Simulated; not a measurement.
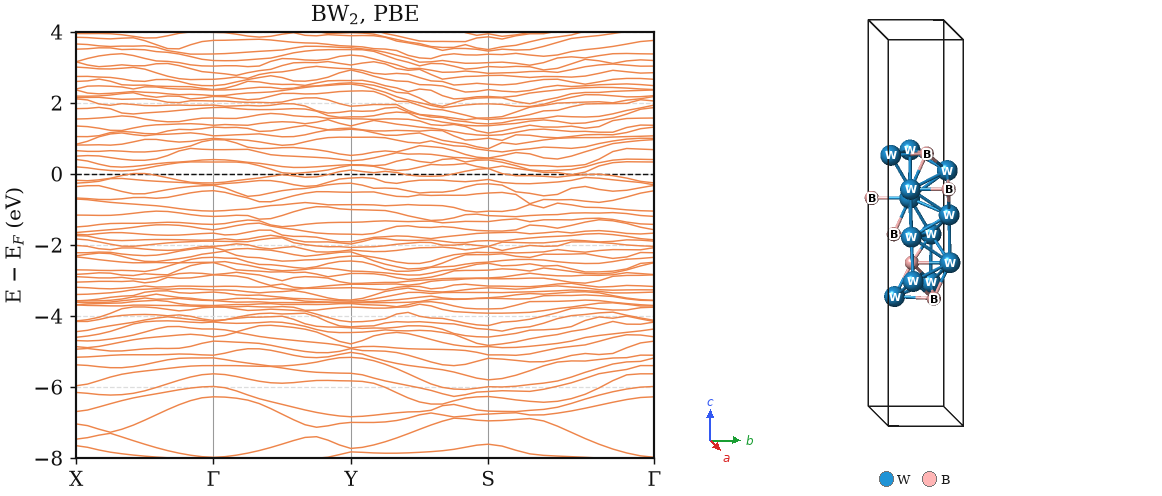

Band structure, beside the structure. Energies are counted from the Fermi level.

System: a (101) slab cut from BW2 (I4/mcm), ended by W planes, 18 atoms in the cell.

```xyz
18
Lattice="4.6157 0.0000 0.0000 1.2429 4.4452 0.0000 0.0000 0.0000 24.6674" Properties=species:S:1:pos:R:3 pbc="T T T"
W     2.8058    0.9010    7.7031
B     4.0173    3.0682    7.7465
W     1.7234    3.4973    8.1253
W     0.3726    1.4931    9.2190
B     2.6545    2.0435    9.7330
W     3.9068    4.1249    9.9263
W     1.5864    3.5503   11.1579
B     1.5455    1.1939   11.3174
W     3.8533    1.6868   11.7207
W     3.7792    4.1044   12.9467
B     0.2284    0.1520   13.3500
W     1.4304    2.2409   13.5094
W     3.7258    1.6663   14.7411
B     4.9781    3.7477   14.9343
W     2.6443    4.2981   15.4484
W     1.2935    2.2939   16.5421
B     3.6153    2.7230   16.9209
W     3.5838    0.4449   16.9643
```

DFT PBE, scalar-relativistic, plane waves, PAW, no spin polarisation, 8×8×1 k mesh, 420 eV cutoff, Gaussian smearing of 0.1 eV.

### Is there a gap at the Fermi level?

A metal: bands cross the Fermi level along this path.

### Which levels at Y lie nearest to the Fermi level?

At Y the nearest levels lie 0.11 eV below and 0.11 eV above the Fermi level.

Spin-orbit coupling is left out, which matters for W.

Run time: the PBE single point behind this (18 atoms in its input) took 6.1 min of wall time on 4 threads of Arm Neoverse V1, with a peak memory of 3.5 GiB. The command was `dft run input.yaml --threads 4 --pin off --max-ram 10240MiB --backend cpu --events-out ev --progress --plain --runs-dir out`. The host was shared with other jobs. The program was a development build.
